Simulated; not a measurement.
# OH on Al (110), part 3 of 4

Aim: for Al, compare the adsorption sites of OH.

DFT PBEsol, scalar-relativistic, plane waves, PAW. Earlier steps stand in the parts before.

## Step 6: Checking the result

The program finished normally. It gives a largest force of 3.0 eV/Å, far from the sound run.

The suspect setting: kpoints.mp_grid.grid is [1, 1, 1]. Band dispersion is ignored when only one k-point is used.

To undo it: set kpoints.mp_grid.grid to [10, 7, 1].

| run | ending | energy change | gap (eV) | force (eV/Å) | cycles | time |
| --- | --- | --- | --- | --- | --- | --- |
| step 4 | converged | 0 | 0.00 | 0.28 | - | 25 min |
| altered | converged | -526.0 meV/atom | 0.00 | 2.97 | 20 | 6.2 s |

Changing the k-point mesh moves the energy by -526.0 meV/atom, and the largest force goes from 0.28 to 2.97 eV/Å. The energy is not variational in the mesh, so the sign tells nothing.

## Step 7: Start: OH, hollow over Al

File input.yaml:

```yaml
crystal:
  lattice:
    - [2.8394270062, 0.0, 0.0]
    - [0.0, 4.0155561815, 0.0]
    - [0.0, 0.0, 26.9785675155]
  atoms:
    - { symbol: Al, position: [0.5, 0.5, 0.315064912] }
    - { symbol: Al, position: [0.0, 0.0, 0.3676886661] }
    - { symbol: Al, position: [0.5, 0.5, 0.4203124202] }
    - { symbol: Al, position: [0.0, 0.0, 0.4704525781] }
    - { symbol: Al, position: [0.5, 0.5, 0.5253997427] }
    - { symbol: Al, position: [0.0, 0.0, 0.5721206354] }
    - { symbol: O, position: [0.5, 0.5, 0.5951018407] }
    - { symbol: H, position: [0.3737721428, 0.5442259485, 0.6277203257] }
basis:
  ecutwfc: 420
kpoints:
  mp_grid: { grid: [10, 7, 1] }
hamiltonian:
  xc: pbesol
scf:
  occupations: { method: gaussian, width: 0.1 }
output:
  forces: true
  eigenvalues: true
  write_density: true
  write_potential: true
  elf: true
  volumetric_format: npy
relax:
  adjacent_minimum: "off"
  f_tol: 0.03
  max_steps: 70
  constraints: [{ sites: [0, 1, 2] }]
efield:
  axis: 3
  dipole_correction: true
  ramp_width: 0.04
```

On the command line:

```console
dft run input.yaml --threads 1 --pin off --max-ram 2560MiB --backend cpu --events-out ev --progress --plain --runs-dir out
```

The program printed:

```text
Warning: RAYON_NUM_THREADS=1 ignored (pool sized by the plan → 1); use --threads N
[... 8 set-up lines as earlier in the session ...]
Crystal: 8 atoms, lattice volume = 307.606 Å³
Basis set: ecut = 420 eV, 6051 PW (Γ), exchange–correlation on 40×54×384 points (8 copies of the dense FFT grid, shifted against one another)
Bands: 21, of which v1, the nominal top of the filled ones, is band 13 counted from 1 (12 counted from 0)
[... 2 set-up lines as earlier in the session ...]
k-points: 36 of 70 (time reversal used)
[... 12 set-up lines as earlier in the session ...]
SCF iter   1: F=—  HF=-3721.598406 eV  |F-HF|=—  |Δ(HF+E_count)|=         —  Δρ=2.58e-3  dr2=4.61e-2  ethr=1.77e-3  p=0.087 e·Å  D=5.14e-2 V/Å  ΔV_dip=-1.39 eV  dr2_dipole=8.07e-4  V_vac-E_F(+/−)=2.69/4.07 eV  ⟨swp⟩=9.2  Hψ=5448  notcnv=0
efield: sawtooth ramp at fractional position 0.9514 (placed from the atoms, in the widest stretch of the axis that holds none; the zero of the levels goes with the place), width 0.0400; the density the first Hamiltonian is built on has a dipole p = 0.087 e·Å; the dipole correction subtracts the counter field D = 5.14e-2 V/Å, which shifts the + side's vacuum level by -1.39 eV against the − side's; the planar-averaged density in the ramp window peaks in size at 2.5e-6 e/Å³
preconditioner: auto → LDOS  [metal: Δε(μ)=0.012 eV  Ē_g=7.443 eV  σ=0.100 eV  W_gap=0.07  n_scr=28 (ndim 8)  ℏωp=10.2 eV  f_vac=0.555  D(μ)=3.16/eV (n_scr^D=10)  β→1.0]
SCF iter   2: F=—  HF=-3721.590968 eV  |F-HF|=—  |Δ(HF+E_count)|=   7.44e-3  Δρ=9.98e-4  dr2=1.48e-2  ethr=1.84e-4  p=0.104 e·Å  D=6.12e-2 V/Å  ΔV_dip=-1.65 eV  dr2_dipole=4.60e-3  V_vac-E_F(+/−)=2.37/4.02 eV  ⟨swp⟩=2.8  Hψ=1596  notcnv=0  defer=56
SCF iter   3: F=—  HF=-3721.590436 eV  |F-HF|=—  |Δ(HF+E_count)|=   5.32e-4  Δρ=2.76e-4  dr2=1.90e-3  ethr=5.91e-5  p=0.104 e·Å  D=6.13e-2 V/Å  ΔV_dip=-1.65 eV  dr2_dipole=4.69e-5  V_vac-E_F(+/−)=2.36/4.01 eV  ⟨swp⟩=2.1  Hψ=850  notcnv=0  defer=56
SCF iter   4: F=—  HF=-3721.590336 eV  |F-HF|=—  |Δ(HF+E_count)|=   9.95e-5  Δρ=1.59e-4  dr2=1.47e-4  ethr=7.58e-6  p=0.107 e·Å  D=6.29e-2 V/Å  ΔV_dip=-1.70 eV  dr2_dipole=3.90e-6  V_vac-E_F(+/−)=2.29/3.98 eV  ⟨swp⟩=2.8  Hψ=1079  notcnv=0  defer=56
iter 5 did not close the SCF: its close was put off for the readings that it lacked (scf_convergence_deferred on its scf_iter line)
SCF iter   5: F=-3721.590316 eV  HF=-3721.590319 eV  |F-HF|=2.82e-6  |Δ(HF+E_count)|=   1.78e-5  Δρ=2.87e-5  dr2=9.21e-6  ethr=5.90e-7  p=0.107 e·Å  D=6.32e-2 V/Å  ΔV_dip=-1.71 eV  dr2_dipole=1.06e-7  V_vac-E_F(+/−)=2.27/3.98 eV  ⟨swp⟩=2.3  Hψ=1129  notcnv=0  defer=54
SCF iter   6: F=-3721.590319 eV  HF=-3721.590320 eV  |F-HF|=3.76e-7  |Δ(HF+E_count)|=   1.29e-6  Δρ=1.22e-5  dr2=1.36e-6  ethr=3.68e-8  p=0.108 e·Å  D=6.34e-2 V/Å  ΔV_dip=-1.71 eV  dr2_dipole=2.35e-7  V_vac-E_F(+/−)=2.27/3.98 eV  ⟨swp⟩=19.9  Hψ=7659  notcnv=0
SCF 1 converged in 6 iterations: F = -3721.590319 eV  dr2 = 1.36e-6
relax step   1: F+E_penalty+E_count = -3721.59031947 eV  Δ(F+E_penalty+E_count) = +0.000e0 eV  max|allowed force component| = 7.869e-1 eV/Å  Δτ_max = 0.0000 Å  (6 SCF iters, dr2 threshold 2.25e-5 eV, accepted)
[... from here on, the SCF cycles and remarks between the steps are left out ...]
relax step   2: F+E_penalty+E_count = -3721.64817992 eV  Δ(F+E_penalty+E_count) = -5.786e-2 eV  max|allowed force component| = 6.240e-1 eV/Å  Δτ_max = 0.0672 Å  (5 SCF iters, dr2 threshold 3.87e-5 eV, accepted)
relax step   3: F+E_penalty+E_count = -3721.81318815 eV  Δ(F+E_penalty+E_count) = -1.650e-1 eV  max|allowed force component| = 7.445e-1 eV/Å  Δτ_max = 0.1958 Å  (5 SCF iters, dr2 threshold 2.43e-5 eV, accepted)
relax step   4: F+E_penalty+E_count = -3722.04816560 eV  Δ(F+E_penalty+E_count) = -2.350e-1 eV  max|allowed force component| = 1.214e0 eV/Å  Δτ_max = 0.1959 Å  (5 SCF iters, dr2 threshold 1.00e-4 eV, accepted)
relax step   5: F+E_penalty+E_count = -3722.26567739 eV  Δ(F+E_penalty+E_count) = -2.175e-1 eV  max|allowed force component| = 1.729e0 eV/Å  Δτ_max = 0.1959 Å  (5 SCF iters, dr2 threshold 1.00e-4 eV, accepted)
relax step   6: F+E_penalty+E_count = -3722.47238522 eV  Δ(F+E_penalty+E_count) = -2.067e-1 eV  max|allowed force component| = 2.109e0 eV/Å  Δτ_max = 0.1949 Å  (5 SCF iters, dr2 threshold 1.00e-4 eV, accepted)
relax step   7: F+E_penalty+E_count = -3722.64421548 eV  Δ(F+E_penalty+E_count) = -1.718e-1 eV  max|allowed force component| = 1.654e0 eV/Å  Δτ_max = 0.1949 Å  (5 SCF iters, dr2 threshold 1.00e-4 eV, accepted)
relax step   8: F+E_penalty+E_count = -3722.79389861 eV  Δ(F+E_penalty+E_count) = -1.497e-1 eV  max|allowed force component| = 1.546e0 eV/Å  Δτ_max = 0.1947 Å  (5 SCF iters, dr2 threshold 1.00e-4 eV, accepted)
relax step   9: F+E_penalty+E_count = -3722.92401810 eV  Δ(F+E_penalty+E_count) = -1.301e-1 eV  max|allowed force component| = 1.084e0 eV/Å  Δτ_max = 0.1946 Å  (5 SCF iters, dr2 threshold 1.00e-4 eV, accepted)
relax step  10: F+E_penalty+E_count = -3723.01432795 eV  Δ(F+E_penalty+E_count) = -9.031e-2 eV  max|allowed force component| = 7.258e-1 eV/Å  Δτ_max = 0.2000 Å  (6 SCF iters, dr2 threshold 1.00e-4 eV, accepted)
relax step  11: F+E_penalty+E_count = -3723.07924781 eV  Δ(F+E_penalty+E_count) = -6.492e-2 eV  max|allowed force component| = 2.224e-1 eV/Å  Δτ_max = 0.1910 Å  (5 SCF iters, dr2 threshold 1.00e-4 eV, accepted)
relax step  12: F+E_penalty+E_count = -3723.11740118 eV  Δ(F+E_penalty+E_count) = -3.815e-2 eV  max|allowed force component| = 4.511e-1 eV/Å  Δτ_max = 0.1950 Å  (7 SCF iters, dr2 threshold 4.64e-6 eV, accepted)
relax step  13: F+E_penalty+E_count = -3723.15243475 eV  Δ(F+E_penalty+E_count) = -3.503e-2 eV  max|allowed force component| = 1.149e-1 eV/Å  Δτ_max = 0.1951 Å  (5 SCF iters, dr2 threshold 1.91e-5 eV, accepted)
relax step  14: F+E_penalty+E_count = -3723.17642102 eV  Δ(F+E_penalty+E_count) = -2.399e-2 eV  max|allowed force component| = 6.590e-2 eV/Å  Δτ_max = 0.2000 Å  (8 SCF iters, accepted)
relax step  15: F+E_penalty+E_count = -3723.19168571 eV  Δ(F+E_penalty+E_count) = -1.526e-2 eV  max|allowed force component| = 1.885e-1 eV/Å  Δτ_max = 0.1977 Å  (7 SCF iters, accepted)
relax step  16: F+E_penalty+E_count = -3723.20277761 eV  Δ(F+E_penalty+E_count) = -1.109e-2 eV  max|allowed force component| = 1.578e-1 eV/Å  Δτ_max = 0.1989 Å  (5 SCF iters, dr2 threshold 1.17e-5 eV, accepted)
relax step  17: F+E_penalty+E_count = -3723.20835511 eV  Δ(F+E_penalty+E_count) = -5.577e-3 eV  max|allowed force component| = 1.799e-1 eV/Å  Δτ_max = 0.1903 Å  (5 SCF iters, dr2 threshold 1.74e-5 eV, accepted)
relax step  18: F+E_penalty+E_count = -3723.21134322 eV  Δ(F+E_penalty+E_count) = -2.988e-3 eV  max|allowed force component| = 1.901e-1 eV/Å  Δτ_max = 0.1937 Å  (5 SCF iters, dr2 threshold 2.27e-5 eV, accepted)
relax step  19: F+E_penalty+E_count = -3723.21268017 eV  Δ(F+E_penalty+E_count) = -1.337e-3 eV  max|allowed force component| = 4.613e-2 eV/Å  Δτ_max = 0.0437 Å  (4 SCF iters, dr2 threshold 3.61e-5 eV, accepted)
relax step  20: F+E_penalty+E_count = -3723.21289600 eV  Δ(F+E_penalty+E_count) = -2.158e-4 eV  max|allowed force component| = 5.268e-2 eV/Å  Δτ_max = 0.0284 Å  (5 SCF iters, accepted)
relax step  21: F+E_penalty+E_count = -3723.21309597 eV  Δ(F+E_penalty+E_count) = -2.000e-4 eV  max|allowed force component| = 1.045e-2 eV/Å  Δτ_max = 0.0380 Å  (6 SCF iters, accepted)
WARN: The output density's exchange-correlation potential varies sharply where the density is thin. Do not read a vacuum level from v_tot or v_xc, or from such a field of the output density. On a cell that repeats whose density bears no net charge and no dipole along the vacuum's axis use v_es (v_loc + v_h of the components); under efield.dipole_correction with no amplitude use v_es + v_field, which holds any external_charges[].barrier, or the levels of the report's work_function block, which leave it out; under a non-zero efield.amplitude the vacuum is tilted and has no level; on a cell that repeats and bears such a dipole with no correction it is tilted too, and efield.dipole_correction with no amplitude gives each side of its ramp a level where efield: is served; in a cell that repeats whose density bears a net charge (total_charge, or a fill off its count) it is curved and has none; of a slab under crystal.periodic whose density bears no net charge use v_es, which has a level on each side, short of where the two are joined; of another it falls or rises all the way out and has none; of a slab beside external_charges read slab_vacuum_level instead, which it has where they leave it neutral. The grid or the basis barely resolves most such structure, and the values can differ between equally converged runs; as a rule a tighter scf.convergence.dr2_threshold does not remove it. Where the density itself ripples (under the LDA too) a higher basis.ecutwfc lessens it. The files hold the spikes' plane waves up to the density's cutoff. Files: v_tot_of_output_density and the like, and their columns of v_z.tsv (output.write_potential); v_xc_of_output_density and the like, and their columns of v_comp_z.tsv (output.write_potential_components). Measured: with its Gaussian average of σ = 0.25 Å subtracted twice, the exchange-correlation potential is over 0.1 eV at 129 of the grid points where the equally averaged density (valence and model cores) is under 1e-3 e/Å³, and 0.263 eV at the most among them, at an averaged density of 8.5e-4 e/Å³. The input density's (outcome.potential() and, of a run that writes arrays, v_tot and v_xc) is over 0.1 eV, so measured, at 131 points of its own thin density, 0.262 eV at the most. See output.write_potential in the manual, Limitations
SCF converged after 6 iterations
Free energy (F): -3723.213096 eV
Harris-Foulkes:  -3723.213096 eV  (|F-HF|=3.64e-8)
Internal energy: -3723.196741 eV  (E = F + TS)
E sigma→0 (E₀):  -3723.204918 eV
Entropy (-TS):   -0.016355 eV (-2.044 meV/atom)
Fermi energy:    -0.395349 eV
Dipole field:    D = -0.055048 V/Å  (p = -0.093578 e·Å, saw-weighted, corrected)
Work function:   Φ+ = 5.5485 eV   Φ− = 4.0634 eV
Levels:          The Fermi level and band energies are counted from a zero that moves with the ramp; work functions are not
--- Per-component energies (eV) ---
  E_band       = -145.988542
  E_kinetic    = 322.190466
  E_local      = -8320.555505  (includes V_loc(G=0)·N_el)
  E_nonlocal   = 113.035692
  E_hartree    = 4036.095646
  E_xc         = -314.677721
  E_vxc        = -275.330167  (∫ρ·V_xc dr)
  E_paw        = -2881.680504  (= ΣΔE_a)
  E_vpaw       = -58.658542  (= ΣTr[D̂ρ^β])
  E_aug_tail   = 0.001335  (compensation charges beyond the density's cutoff)
  E_efield     = 0.002576  (sawtooth field / dipole correction)
  E_vefield    = 1.146574  (∫n·V_field dr)
  E_ewald      = 3322.241152
  E_core_change = 0.150122  (= ΣΔE_core)
  E_smearing   = -0.016355  (= −TS)
  E_closure    = 0.000000  (closes the sum)
  Σ components = -3723.213096   (vs F -3723.213096, Δ=0.00e0)
--- Forces (eV/Å), atoms counted from 1 ---
  atom   1  Al    -0.00271502    -0.00058919     0.27588929
  atom   2  Al     0.00127478    -0.00126223    -0.27314413
  atom   3  Al     0.00226952     0.00502532     0.00169759
  atom   4  Al    -0.00013725    -0.00355350    -0.00574853
  atom   5  Al    -0.00033188     0.00184790    -0.00502765
  atom   6  Al    -0.00081078     0.00005118     0.00953545
  atom   7  O      0.01045203     0.00091788    -0.00867120
  atom   8  H     -0.00997604    -0.00239215     0.00543977
  max |Σ_I F_I| component: 4.52e-5 eV/Å
--- Band table (eV; the first three rows and the last of 36) ---
  k-point 0: bands = ["-19.7849", "-11.1939", "-9.8549", "-8.0607", "-6.7728", "-4.9376", "-3.2926", "-3.2281", "-2.8805", "-2.0572", "-1.5797", "-1.5177", "-0.1466", "0.2749", "0.7188", "2.0190", "2.8975", "3.1340", "3.8637", "4.4031", "4.6595"]
  k-point 1: bands = ["-19.7808", "-11.0080", "-9.6747", "-7.9162", "-6.7195", "-4.8484", "-4.6217", "-3.5951", "-3.2048", "-3.0015", "-1.9539", "-1.1654", "0.5113", "0.8497", "1.4407", "1.8976", "3.2966", "3.8152", "4.0851", "4.3270", "4.7125"]
  k-point 2: bands = ["-19.7716", "-10.4519", "-9.1397", "-7.5483", "-6.7242", "-6.3950", "-5.2789", "-4.3783", "-3.7564", "-3.1147", "-2.8611", "-1.4637", "-0.2431", "1.3474", "2.6488", "3.4128", "3.8969", "4.5680", "4.7309", "5.2022", "5.4156"]
  k-point 35: bands = ["-19.1793", "-8.1561", "-5.1263", "-5.0844", "-4.5349", "-3.8516", "-3.8024", "-3.7554", "-3.6702", "-2.9335", "-2.5573", "-2.3982", "-1.8409", "-1.7249", "-0.4318", "-0.3226", "0.6547", "1.1145", "1.6986", "2.8800", "3.6393"]
--- Relaxed structure (21 steps of the walk, 21 accepted, 0 SCFs on fresh bases) ---
  F+E_penalty+E_count = -3723.21309597 eV   max|allowed force component| = 1.045e-2 eV/Å
  atoms:
    - { symbol: Al, position: [0.5, 0.5, 0.31506491200000003] }
    - { symbol: Al, position: [0.0, 0.0, 0.36768866610000006] }
    - { symbol: Al, position: [0.5, 0.5, 0.42031242020000004] }
    - { symbol: Al, position: [0.0015337246331631736, 0.0005060395832117967, 0.4716528724781974] }
    - { symbol: Al, position: [0.5057684635483176, 0.5007726649260416, 0.5278922347673074] }
    - { symbol: Al, position: [0.01409758526571006, 0.0006935232183590334, 0.5783540235733435] }
    - { symbol: O, position: [1.0137468705801178, 0.004161647585332263, 0.6420748609645939] }
    - { symbol: H, position: [0.702133098383908, 0.005622500799051351, 0.658046112421608] }
```

Run time: 19 min. Hardware: 1 thread of Intel Xeon at 2.50GHz (Skylake/Cascade Lake), shared host; peak memory 0.59 GiB.

Step by step:

```
step  E - E(step 1) (eV/cell)  largest force component (eV/Å)
   1                   0.0000                          0.7869
   2                  -0.0579                          0.6240
   3                  -0.2229                          0.7445
   4                  -0.4578                          1.2138
   5                  -0.6754                          1.7292
   6                  -0.8821                          2.1095
   7                  -1.0539                          1.6541
   8                  -1.2036                          1.5462
   9                  -1.3337                          1.0843
  10                  -1.4240                          0.7258
  11                  -1.4889                          0.2224
  12                  -1.5271                          0.4511
  13                  -1.5621                          0.1149
  14                  -1.5861                          0.0659
  15                  -1.6014                          0.1885
  16                  -1.6125                          0.1578
  17                  -1.6180                          0.1799
  18                  -1.6210                          0.1901
  19                  -1.6224                          0.0461
  20                  -1.6226                          0.0527
  21                  -1.6228                          0.0105
```

Step 1 is the start.

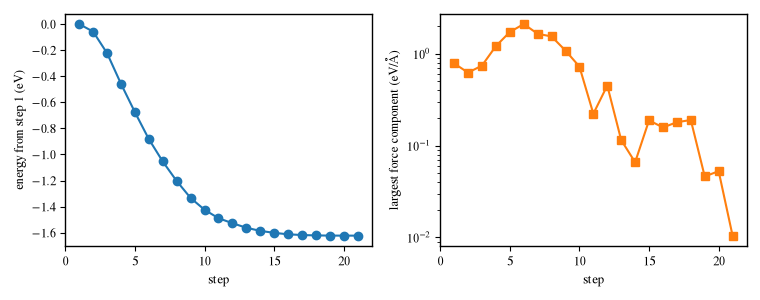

Energy and largest force along the relaxation.

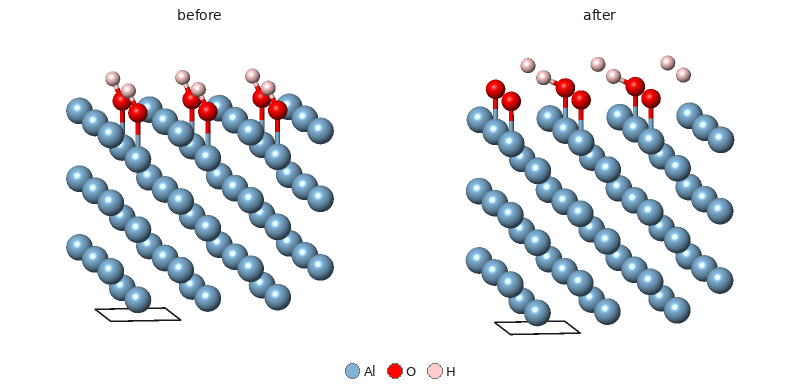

The structure before (left) and after (right) the relaxation, drawn at the same scale.

This gives work function 5.55 eV (top face), 4.06 eV (bottom face); dipole along +c -0.094 e·Å per cell.

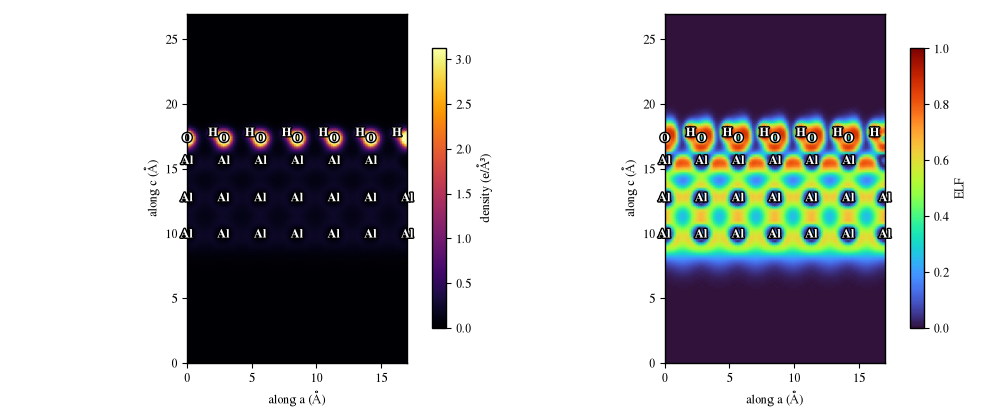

Density (left) and ELF (right) in a lattice plane of the grid's cell (edges 2.84 and 26.98 Å, at 0.000 of the third edge), which holds Al and O and H. Only atoms in the plane are labelled; the density scale stops at 3.12 e/Å³. Both are smooth fields of the valence electrons: close to the nuclei they are not physical.

Maxima of ELF outside the ion cores: 0.98 at H; 0.88 beside O, off the lines to its neighbours, 0.6 Å from O; 0.88 beside Al, off the lines to its neighbours, 1.1 Å from Al.

## Step 8: Variant: ecutwfc 200 eV, ecutrho_ratio 4

File input.yaml:

```yaml
crystal:
  lattice:
    - [2.8394270062, 0.0, 0.0]
    - [0.0, 4.0155561815, 0.0]
    - [0.0, 0.0, 26.9785675155]
  atoms:
    - { symbol: Al, position: [0.5, 0.5, 0.315064912] }
    - { symbol: Al, position: [0.0, 0.0, 0.3676886661] }
    - { symbol: Al, position: [0.5, 0.5, 0.4203124202] }
    - { symbol: Al, position: [0.0015337246, 0.0005060396, 0.4716528725] }
    - { symbol: Al, position: [0.5057684635, 0.5007726649, 0.5278922348] }
    - { symbol: Al, position: [0.0140975853, 0.0006935232, 0.5783540236] }
    - { symbol: O, position: [1.0137468706, 0.0041616476, 0.642074861] }
    - { symbol: H, position: [0.7021330984, 0.0056225008, 0.6580461124] }
basis:
  ecutwfc: "200 eV"
  ecutrho_ratio: 4
kpoints:
  mp_grid: { grid: [10, 7, 1] }
hamiltonian:
  xc: pbesol
scf:
  occupations: { method: gaussian, width: 0.1 }
output:
  forces: true
  eigenvalues: true
efield:
  axis: 3
  dipole_correction: true
  ramp_width: 0.04
```

On the command line:

```console
dft run input.yaml --threads 1 --pin off --max-ram 2560MiB --backend cpu --events-out ev --progress --plain --runs-dir out
```

The program printed, cut to the lines that bear on the results:

```text
Warning: basis.ecutwfc = 200 eV is below the records' recommended 420 eV, and the density's cutoff is lower with it unless basis.ecutrho_ratio is high enough to keep the records' density cutoff: compare with a run at a higher cutoff
Warning: basis.ecutrho_ratio = 4 (ecutrho = 800 eV) is below the records' recommended 1680 eV
Warning: RAYON_NUM_THREADS=1 ignored (pool sized by the plan → 1); use --threads N
[...]
[... 3 set-up lines as earlier in the session ...]
[...]
  atom   2  Al     0.00291833    -0.00098715    -0.26301607
  atom   3  Al     0.00176977     0.00548409     0.00457670
  atom   4  Al    -0.00041748    -0.00462786     0.02575497
  atom   5  Al    -0.00042852    -0.00029391    -0.03208109
  atom   6  Al    -0.01578244    -0.00361808    -0.37051944
  atom   7  O     -0.85624173     0.01251756     0.84397763
  atom   8  H      0.87152547    -0.00826369    -0.43526518
[...]
--- Band table (eV; the first three rows and the last of 36) ---
  k-point 0: bands = ["-20.9331", "-11.2837", "-9.9305", "-8.1230", "-6.7903", "-4.9778", "-3.3505", "-3.2756", "-2.7962", "-2.0262", "-1.5945", "-1.4793", "-0.1768", "0.3790", "0.7048", "2.0079", "2.9912", "3.0404", "3.7405", "4.2981", "4.6059"]
[...]
```

Wall time 17 s (1 thread of Intel Xeon at 2.50GHz (Skylake/Cascade Lake), shared host); peak memory 0.35 GiB.

| run | ending | energy change | gap (eV) | force (eV/Å) | cycles | time |
| --- | --- | --- | --- | --- | --- | --- |
| step 7 | converged | 0 | 0.00 | 0.28 | - | 19 min |
| variant | converged | +1.05 eV/atom | 0.00 | 1.20 | 8 | 17 s |

Changing the cutoff and numerical grids moves the energy by +1.05 eV/atom, and the largest force goes from 0.28 to 1.20 eV/Å. The log warns that the cutoff is under what these potentials recommend, so the shift holds truncation error. These settings are too coarse to quote as the system's properties.

## Step 9: Adsorption of OH: the sites compared

The adsorption energy counts from the clean slab and the free OH (-573.156 eV, from a separate run in a box, with its spin free); negative means bound. Places are fractions of a and b; there is one adsorbate per 11.4 Å². Heights count from the highest slab atom, and bonded means within 1.25 times the sum of covalent radii.

```tsv
start	ends at	E_ads (eV)	height (Å)	shortest contact (Å)	Δφ, top (eV)	Δ dipole (e·Å)	in one piece
top (Al) at (0.00, 0.00)	(0.01, 0.99), 1 bonded	-4.49	1.72	O–Al 1.72	+1.66	-0.095	yes
bridge (Al-Al) at (0.00, 0.50)	(0.01, 0.00), 1 bonded	-4.49	1.72	O–Al 1.72	+1.65	-0.094	yes
hollow over Al at (0.50, 0.50)	(0.01, 0.00), 1 bonded	-4.49	1.72	O–Al 1.72	+1.65	-0.094	yes
```

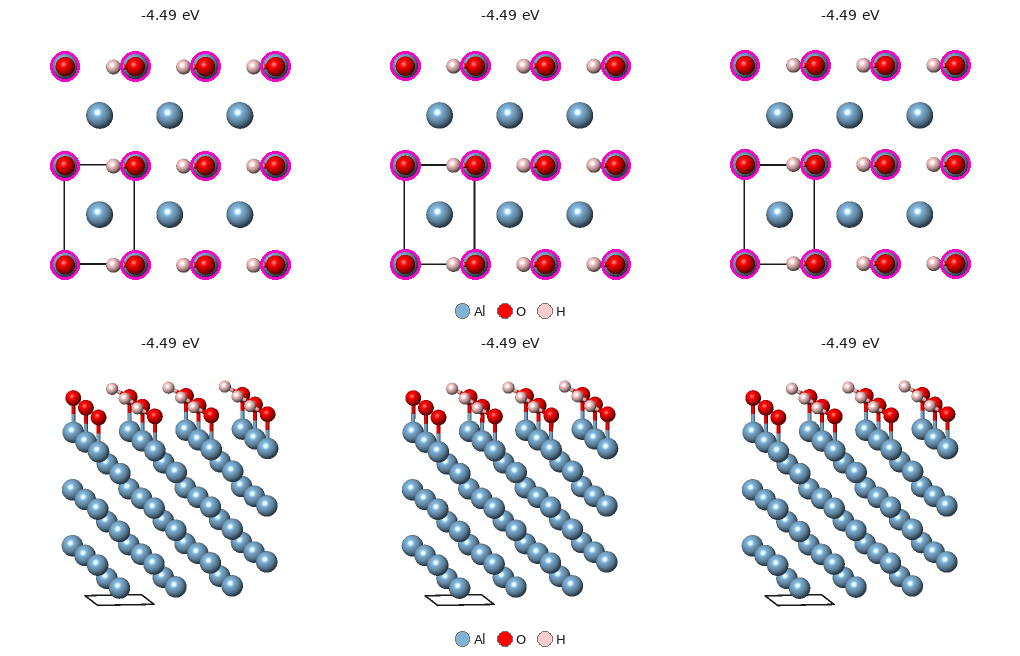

The relaxed ends in the table's order, from above (the anchoring atom ringed) and from the side. 3×2 surface cells are drawn, with atoms on the cell's edges repeated; the outline under the slab is one cell, and the vacuum is left out.

(Continued in part 4 of 4.)
